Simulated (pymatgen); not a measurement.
# Replacing P by Sb in Mn₂P: what the powder lines tell

Mn₂P, trigonal, space group P321 (No. 150); a = 6.082 Å and c = 3.457 Å. Kinematic patterns for Mo Kα radiation (0.7107 Å), with 5 %, 10 % and 20 % of the P atoms replaced at random by Sb. Each pattern is scaled to its strongest line.

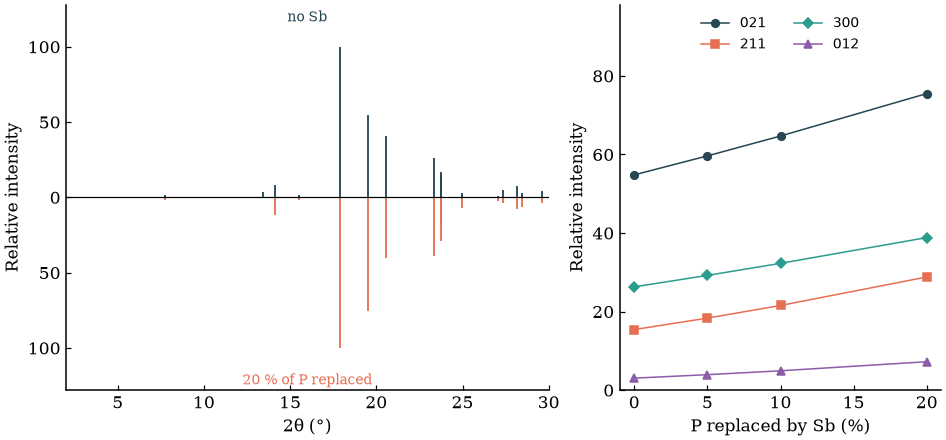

(021) at 19.53° changes most, from 55 % of the strongest line to 76 %. Sb has 51 electrons, P 15, so the site scatters X-rays more strongly, and lines in which it adds to or cancels the other atoms grow or fade. The cell was kept fixed, so the lines stay where they are; in a real solid solution the lattice constants would change too and shift them.

Values given without a source come from calculations.

Wall times of the underlying runs (pymatgen, X-ray powder pattern, Mn2P): 4 runs, 1.2 s each, on 1 thread of Arm Neoverse V2, shared host.
